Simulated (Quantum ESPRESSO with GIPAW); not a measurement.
# ³¹P powder pattern of C₆H₁₂N₃PS at rest

C₆H₁₂N₃PS (space group R3m, No. 160). Shieldings were computed by the GIPAW method with PBEsol in Quantum ESPRESSO, after the atoms had been relaxed in the given cell. The plot shows what the P site would give in a powder that doesn't spin, from the shielding tensor alone; couplings to other nuclei are left out, and 2.5 ppm of broadening is added. No reference line is used, so all values count from the isotropic shift.

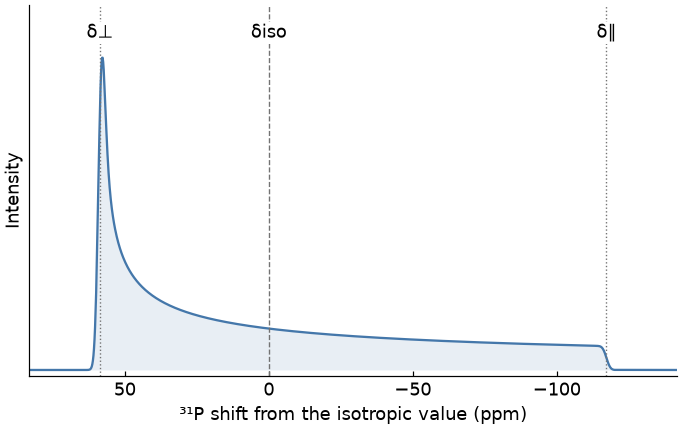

Each P atom has one S and three C at 1.84 to 1.97 Å. Two of the three principal shifts coincide, so the pattern has one high edge at δ⊥ = 58.6 ppm, where the field lies across the unique axis, and runs out at δ∥ = −117.3 ppm, where it lies along it. Far more crystallites have the axis across the field than along it, which is why the edge at δ⊥ is the high one. The span is 175.9 ppm. Fast spinning at the magic angle would gather all this into one line at zero, the mean of the three.

Measured cost of this study's runs, whether or not they are used above (PBEsol, PH12C6SN3, 23 atoms, k-mesh 3×3×3, cutoff 55 Ry), all on 4 MPI ranks of Arm Neoverse V1, shared host:

| program | run | wall time |
| --- | --- | --- |
| Quantum ESPRESSO's pw.x | SCF | 44 s |
| Quantum ESPRESSO's gipaw.x | NMR shieldings | 5.5 min |

Each time is that of one step. Some steps read the files of earlier runs, which need not all be listed here.

[This study's Quantum ESPRESSO runs used a patched development version (8.0dev).]
